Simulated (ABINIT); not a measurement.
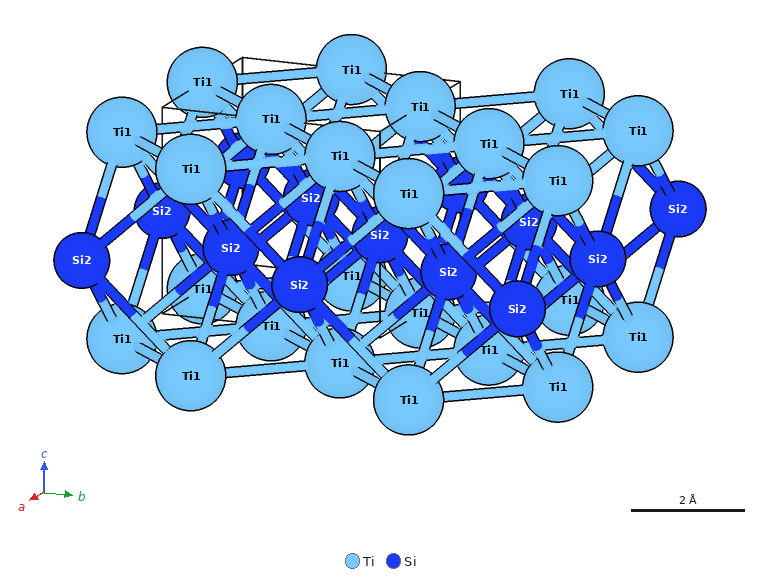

**Figure 1.** The structure as given in the input (ball-and-stick view of the cell 2 times as large as that of the calculation, set on its symmetry axes, repeated 2 × 2 × 1, seen slightly off an axis; atoms are numbered from 1 in the order of the input).

**Single-point calculation of TiSi**

TiSi (Cmmm, 2 atoms in the cell), computed with Kohn-Sham DFT of a periodic cell, PBE, JTH PAW PBE v2.0, no spin polarisation (ABINIT 10.8.3).

The structure derives from a Materials Project entry.

### The input
```
pp_dirpath "./"
pseudos "Ti.GGA_PBE-JTH.xml, Si.GGA_PBE-JTH.xml"

acell 5.2713971137 5.2713971137 7.1869480424
rprim
     0.6570509098    -0.7538462058     0.0000000000
     0.6570509098     0.7538462058     0.0000000000
     0.0000000000     0.0000000000     1.0000000000
ntypat 2
znucl 22 14
natom 2
typat 1 2
xred
     0.5000000000     0.5000000000     0.0000000000
     0.0000000000     0.0000000000     0.5000000000
chkprim 0
chksymtnons 0
tolsym 1.0e-6

ecut 15.0
pawecutdg 30.0
pawxcdev 0

kptopt 1
ngkpt 8 8 5
nshiftk 1
shiftk 0.0 0.0 0.0

ixc 11

nband 12
occopt 3
tsmear 0.05 eV

nstep 100
tolvrs 1.0e-9

iomode 3
prtwf 0
prtden 0
prteig 0
prtebands 0
```

Machine: 1 thread of Intel Xeon (Granite Rapids), 32 GiB of memory available, shared host.

Launched with:
```bash
abinit run.abi > log 2>&1
```

### What the program printed
```
.Version 10.8.3 of ABINIT
 Symmetries : space group Cm m m (# 65); Bravais oC (1-face-center ortho.)
================================================================================
 Values of the parameters that define the memory need of the present run
     intxc =       0    ionmov =       0      iscf =      17    lmnmax =      18
     lnmax =       6     mgfft =      27  mpssoang =       3    mqgrid =    3001
     natom =       2  nloc_mem =       2    nspden =       1   nspinor =       1
    nsppol =       1      nsym =       8    n1xccc =       1    ntypat =       2
    occopt =       3   xclevel =       2
       mpw =         560          nfft =       10800          nkpt =          63
 PAW method is used; the additional fine FFT grid is defined by:
   mgfftf=        36    nfftf =     26244
================================================================================
================================================================================

--------------------------------------------------------------------------------
------------- Echo of variables that govern the present computation ------------
--------------------------------------------------------------------------------
 -outvars: echo values of preprocessed input variables --------
            acell      5.2713971137E+00  5.2713971137E+00  7.1869480424E+00 Bohr
              amu      4.78800000E+01  2.80855000E+01
          chkprim           0
      chksymtnons           0
             ecut      1.50000000E+01 Hartree
                       outvar_i_n : Printing only first  50 k-points.
              ixc          11
                       outvar_i_n : Printing only first  50 k-points.
         kptrlatt        8    0    0      0    8    0      0    0    5
          kptrlen      3.59347402E+01
            natom           2
            nband          12
            ngfft          20      20      27
          ngfftdg          27      27      36
             nkpt          63
            nstep         100
             nsym           8
           ntypat           2
                       prtocc : prtvol=0, do not print more k-points.
           occopt           3
        pawecutdg      3.00000000E+01 Hartree
         pawxcdev           0
           prtden           0
        prtebands           0
           prteig           0
            prtwf           0
            rprim      6.5705090980E-01 -7.5384620580E-01  0.0000000000E+00
                       6.5705090980E-01  7.5384620580E-01  0.0000000000E+00
                       0.0000000000E+00  0.0000000000E+00  1.0000000000E+00
          spgroup          65
           tolsym      1.00000000E-06
           tolvrs      1.00000000E-09
           tsmear      1.83746611E-03 Hartree
            typat      1  2
           useylm           1
                       outvars : Printing only first  50 k-points.
           xangst      1.8328456288E+00  0.0000000000E+00  0.0000000000E+00
                       0.0000000000E+00  0.0000000000E+00  1.9015845587E+00
            xcart      3.4635762695E+00  0.0000000000E+00  0.0000000000E+00
                       0.0000000000E+00  0.0000000000E+00  3.5934740212E+00
             xred      5.0000000000E-01  5.0000000000E-01  0.0000000000E+00
                       0.0000000000E+00  0.0000000000E+00  5.0000000000E-01
            znucl       22.00000   14.00000

================================================================================

 chkinp: Checking input parameters for consistency.

================================================================================
== DATASET  1 ==================================================================

--- !DatasetInfo
iteration_state: {dtset: 1, }
dimensions: {natom: 2, nkpt: 63, mband: 12, nsppol: 1, nspinor: 1, nspden: 1, mpw: 560, }
cutoff_energies: {ecut:  15.0, pawecutdg:  30.0, }
electrons: {nelect:   1.60000000E+01, charge:   0.00000000E+00, occopt:   3.00000000E+00, tsmear:   1.83746611E-03, }
meta: {optdriver: 0, ionmov: 0, optcell: 0, iscf: 17, paral_kgb: 0, }
...

 Exchange-correlation functional for the present dataset will be:
  GGA: Perdew-Burke-Ernzerhof functional - ixc=11
  J.P.Perdew, K.Burke, M.Ernzerhof, PRL 77, 3865 (1996)

 Real(R)+Recip(G) space primitive vectors, cartesian coordinates (Bohr,Bohr^-1):
 R(1)=  3.4635763 -3.9738227  0.0000000  G(1)=  0.1443595 -0.1258234  0.0000000
 R(2)=  3.4635763  3.9738227  0.0000000  G(2)=  0.1443595  0.1258234  0.0000000
 R(3)=  0.0000000  0.0000000  7.1869480  G(3)=  0.0000000  0.0000000  0.1391411
 Unit cell volume ucvol=  1.9783710E+02 bohr^3
 Angles (23,13,12)=  9.00000000E+01  9.00000000E+01  9.78493113E+01 degrees

 Coarse grid specifications (used for wave-functions):

 getcut: wavevector=  0.0000  0.0000  0.0000  ngfft=  20  20  27
         ecut(hartree)=     15.000   => boxcut(ratio)=   2.07500

 Fine grid specifications (used for densities):

 getcut: wavevector=  0.0000  0.0000  0.0000  ngfft=  27  27  36
         ecut(hartree)=     30.000   => boxcut(ratio)=   2.00073

--- Pseudopotential description ------------------------------------------------
- pspini: atom type   1  psp file is ./Ti.GGA_PBE-JTH.xml
 Pseudopotential format is: paw10
 basis_size (lnmax)=  6 (lmn_size= 18), orbitals=   0   0   1   1   2   2
 Spheres core radius: rc_sph= 2.30802695
 Shapefunction is BESSEL type: shapef(r,l)=aa(1,l)*jl(q(1,l)*r)+aa(2,l)*jl(q(2,l)*r)
 Radius for shape functions =  2.01037111
 Compensation charge density is not taken into account in XC energy/potential

- pspini: atom type   2  psp file is ./Si.GGA_PBE-JTH.xml
 Pseudopotential format is: paw10
 basis_size (lnmax)=  4 (lmn_size=  8), orbitals=   0   0   1   1
 Spheres core radius: rc_sph= 1.90944987
 Shapefunction is BESSEL type: shapef(r,l)=aa(1,l)*jl(q(1,l)*r)+aa(2,l)*jl(q(2,l)*r)
 Radius for shape functions =  1.60149249
 Compensation charge density is not taken into account in XC energy/potential

   4.83644973E+02                                ecore*ucvol(ha*bohr**3)
--------------------------------------------------------------------------------

================================================================================

--- !BeginCycle
iteration_state: {dtset: 1, }
solver: {iscf: 17, nstep: 100, nline: 4, wfoptalg: 10, }
tolerances: {tolvrs: 1.00E-09, }
...

     iter   Etot(hartree)      deltaE(h)  residm     nres2
 ETOT  1  -61.992032534126    -6.199E+01 5.312E+00 5.590E+00
 ETOT  2  -62.681439685306    -6.894E-01 1.337E-01 1.368E+00
 ETOT  3  -62.675190573267     6.249E-03 7.729E-02 2.460E-01
 ETOT  4  -62.674855487570     3.351E-04 3.674E-02 3.031E-02
 ETOT  5  -62.675097549006    -2.421E-04 2.591E-03 2.031E-03
 ETOT  6  -62.675260600930    -1.631E-04 3.422E-03 1.496E-04
 ETOT  7  -62.675329379574    -6.878E-05 4.408E-04 4.533E-05
 ETOT  8  -62.675361479781    -3.210E-05 7.470E-04 6.050E-06
 ETOT  9  -62.675378348684    -1.687E-05 1.048E-04 7.490E-06
 ETOT 10  -62.675387830233    -9.482E-06 1.476E-04 1.945E-06
 ETOT 11  -62.675393406885    -5.577E-06 4.730E-05 1.635E-06
 ETOT 12  -62.675396760469    -3.354E-06 2.642E-05 3.364E-07
 ETOT 13  -62.675398830876    -2.070E-06 2.432E-05 9.895E-07
 ETOT 14  -62.675400143104    -1.312E-06 1.348E-05 3.910E-07
 ETOT 15  -62.675400987898    -8.448E-07 1.292E-05 1.204E-06
 ETOT 16  -62.675401538463    -5.506E-07 1.154E-05 2.973E-07
 ETOT 17  -62.675401907557    -3.691E-07 1.043E-05 4.437E-07
 ETOT 18  -62.675402160044    -2.525E-07 1.038E-05 4.108E-07
 ETOT 19  -62.675402329431    -1.694E-07 8.630E-06 3.965E-07
 ETOT 20  -62.675402446173    -1.167E-07 9.367E-06 1.650E-07
 ETOT 21  -62.675402527981    -8.181E-08 7.103E-06 2.897E-07
 ETOT 22  -62.675402585465    -5.748E-08 8.561E-06 4.335E-07
 ETOT 23  -62.675402624616    -3.915E-08 5.588E-06 9.012E-08
 ETOT 24  -62.675402653577    -2.896E-08 8.444E-06 9.944E-08
 ETOT 25  -62.675402674532    -2.095E-08 4.984E-06 3.397E-07
 ETOT 26  -62.675402689670    -1.514E-08 1.368E-05 1.403E-07
 ETOT 27  -62.675402700631    -1.096E-08 5.101E-06 1.513E-07
 ETOT 28  -62.675402708614    -7.983E-09 1.476E-05 8.486E-08
 ETOT 29  -62.675402714457    -5.843E-09 5.199E-06 8.438E-08
 ETOT 30  -62.675402718673    -4.216E-09 1.513E-05 5.101E-08
 ETOT 31  -62.675402721802    -3.128E-09 5.258E-06 5.288E-08
 ETOT 32  -62.675402724109    -2.308E-09 1.553E-05 5.470E-08
 ETOT 33  -62.675402725777    -1.668E-09 5.247E-06 2.384E-07
 ETOT 34  -62.675402727073    -1.296E-09 1.619E-05 2.110E-09
 ETOT 35  -62.675402728029    -9.555E-10 5.140E-06 6.526E-10

 At SCF step   35       nres2   =  6.53E-10 < tolvrs=  1.00E-09 =>converged.

 Cartesian components of stress tensor (hartree/bohr^3)
  sigma(1 1)=  6.68480585E-07  sigma(3 2)=  0.00000000E+00
  sigma(2 2)=  6.30969058E-07  sigma(3 1)=  0.00000000E+00
  sigma(3 3)=  1.05420050E-06  sigma(2 1)=  0.00000000E+00

--- !ResultsGS
iteration_state: {dtset: 1, }
comment   : Summary of ground state results
lattice_vectors:
- [  3.4635763,  -3.9738227,   0.0000000, ]
- [  3.4635763,   3.9738227,   0.0000000, ]
- [  0.0000000,   0.0000000,   7.1869480, ]
lattice_lengths: [   5.27140,    5.27140,    7.18695, ]
lattice_angles: [ 90.000,  90.000,  97.849, ] # degrees, (23, 13, 12)
lattice_volume:   1.9783710E+02
convergence: {deltae: -9.555E-10, res2:  6.526E-10, residm:  5.140E-06, diffor: null, }
etotal    :  -6.26754027E+01
entropy   :   0.00000000E+00
fermie    :   3.44961181E-01
cartesian_stress_tensor: # hartree/bohr^3
- [  6.68480585E-07,   0.00000000E+00,   0.00000000E+00, ]
- [  0.00000000E+00,   6.30969058E-07,   0.00000000E+00, ]
- [  0.00000000E+00,   0.00000000E+00,   1.05420050E-06, ]
pressure_GPa:  -2.3082E-02
xred      :
- [  5.0000E-01,   5.0000E-01,   0.0000E+00, Ti]
- [  0.0000E+00,   0.0000E+00,   5.0000E-01, Si]
cartesian_forces: # hartree/bohr
- [ -0.00000000E+00,  -0.00000000E+00,  -0.00000000E+00, ]
- [ -0.00000000E+00,  -0.00000000E+00,  -0.00000000E+00, ]
force_length_stats: {min:   0.00000000E+00, max:   0.00000000E+00, mean:   0.00000000E+00, }
...

 Integrated electronic density in atomic spheres:
 ------------------------------------------------
 Atom  Sphere_radius  Integrated_density
    1        2.30803         10.28983225
    2        1.90945          1.51642739

================================================================================

 ----iterations are completed or convergence reached----

 Mean square residual over all n,k,spin=   14.997E-09; max=  51.396E-07
 reduced coordinates (array xred) for    2 atoms
       0.500000000000      0.500000000000      0.000000000000
       0.000000000000      0.000000000000      0.500000000000
 rms dE/dt=  0.0000E+00; max dE/dt=  0.0000E+00; dE/dt below (all hartree)
    1       0.000000000000      0.000000000000      0.000000000000
    2       0.000000000000      0.000000000000      0.000000000000

 cartesian coordinates (angstrom) at end:
    1      1.83284562878648     0.00000000000000     0.00000000000000
    2      0.00000000000000     0.00000000000000     1.90158455870095

 cartesian forces (hartree/bohr) at end:
    1     -0.00000000000000    -0.00000000000000    -0.00000000000000
    2     -0.00000000000000    -0.00000000000000    -0.00000000000000
 frms,max,avg= 0.0000000E+00 0.0000000E+00   0.000E+00  0.000E+00  0.000E+00 h/b

 cartesian forces (eV/Angstrom) at end:
    1     -0.00000000000000    -0.00000000000000    -0.00000000000000
    2     -0.00000000000000    -0.00000000000000    -0.00000000000000
 frms,max,avg= 0.0000000E+00 0.0000000E+00   0.000E+00  0.000E+00  0.000E+00 e/A
 length scales=  5.271397113700  5.271397113700  7.186948042400 bohr
              =  2.789503220297  2.789503220297  3.803169117402 angstroms
 Fermi (or HOMO) energy (hartree) =   0.34496   Average Vxc (hartree)=  -0.42213
 Eigenvalues (hartree) for nkpt=  63  k points:
 kpt#   1, nband= 12, wtk=  0.00313, kpt=  0.0000  0.0000  0.0000 (reduced coord)
  -1.73984   -0.87289   -0.85735   -0.85476   -0.08744    0.25558    0.28202    0.30036
   0.40610    0.42793    0.45240    0.53260
      occupation numbers for kpt#   1
   2.00000    2.00000    2.00000    2.00000    2.00000    2.00000    2.00000    2.00000
   0.00000    0.00000    0.00000    0.00000
 prteigrs : prtvol=0 or 1, do not print more k-points.

--- !EnergyTerms
iteration_state     : {dtset: 1, }
comment             : Components of total free energy in Hartree
kinetic             :  9.39382100727390E+00
hartree             :  1.43890678573405E+01
xc                  : -5.69191392242423E+00
Ewald energy        : -4.50121244500859E+01
psp_core            :  2.44466263270700E+00
local_psp           : -3.98166510000240E+01
PAW spherical_terms :  1.61814683798338E+00
internal            : -6.26749910372294E+01
'-kT*entropy'       : -4.15771422093036E-04
total_energy        : -6.26754068086515E+01
total_energy_eV     : -1.70548470279420E+03
...

--- !EnergyTermsDC
iteration_state     : {dtset: 1, }
comment             : '"Double-counting" decomposition of free energy'
band_energy         : -7.09129396396397E+00
Ewald energy        : -4.50121244500859E+01
psp_core            :  2.44466263270700E+00
xc_dc               : -1.46759719517812E+01
PAW spherical_terms :  1.65974077651737E+00
internal            : -6.26749869566067E+01
'-kT*entropy'       : -4.15771422093036E-04
total_energy_dc     : -6.26754027280288E+01
total_energy_dc_eV  : -1.70548459175480E+03
...

--- !EnergyTermsWithPAWCore
iteration_state     : {dtset: 1, }
comment             : 'Components of total free energy, including PAW core contributions'
Total energy        : -1.14388460636655E+03
Total energy DC     : -1.14388460228593E+03
Total energy (eV)   : -3.11266858446722E+04
Total energy DC (eV): -3.11266857336328E+04
...

 Cartesian components of stress tensor (hartree/bohr^3)
  sigma(1 1)=  6.68480585E-07  sigma(3 2)=  0.00000000E+00
  sigma(2 2)=  6.30969058E-07  sigma(3 1)=  0.00000000E+00
  sigma(3 3)=  1.05420050E-06  sigma(2 1)=  0.00000000E+00

-Cartesian components of stress tensor (GPa)         [Pressure= -2.3082E-02 GPa]
- sigma(1 1)=  1.96673778E-02  sigma(3 2)=  0.00000000E+00
- sigma(2 2)=  1.85637506E-02  sigma(3 1)=  0.00000000E+00
- sigma(3 3)=  3.10156494E-02  sigma(2 1)=  0.00000000E+00

== END DATASET(S) ==============================================================
================================================================================

 -outvars: echo values of variables after computation  --------
            acell      5.2713971137E+00  5.2713971137E+00  7.1869480424E+00 Bohr
           etotal     -6.2675402728E+01
            fcart     -0.0000000000E+00 -0.0000000000E+00 -0.0000000000E+00
                      -0.0000000000E+00 -0.0000000000E+00 -0.0000000000E+00
            rprim      6.5705090980E-01 -7.5384620580E-01  0.0000000000E+00
                       6.5705090980E-01  7.5384620580E-01  0.0000000000E+00
                       0.0000000000E+00  0.0000000000E+00  1.0000000000E+00
           strten      6.6848058510E-07  6.3096905779E-07  1.0542004957E-06
                       0.0000000000E+00  0.0000000000E+00  0.0000000000E+00
           xangst      1.8328456288E+00  0.0000000000E+00  0.0000000000E+00
                       0.0000000000E+00  0.0000000000E+00  1.9015845587E+00
             xred      5.0000000000E-01  5.0000000000E-01  0.0000000000E+00
                       0.0000000000E+00  0.0000000000E+00  5.0000000000E-01
 Calculation completed.
```

### Key numbers

```tsv
quantity	value
outcome	converged
space group (tolerance 0.01 Å)	Cmmm (65)
electrons treated	16
free energy	−1705.4846 eV
Fermi energy	9.387 eV
gap on the k-point mesh	none (metallic)
pressure	−0.02 GPa
largest force (length of the vector)	under 0.001 eV/Å
wall time	25 s
peak memory	0.1 GiB
```
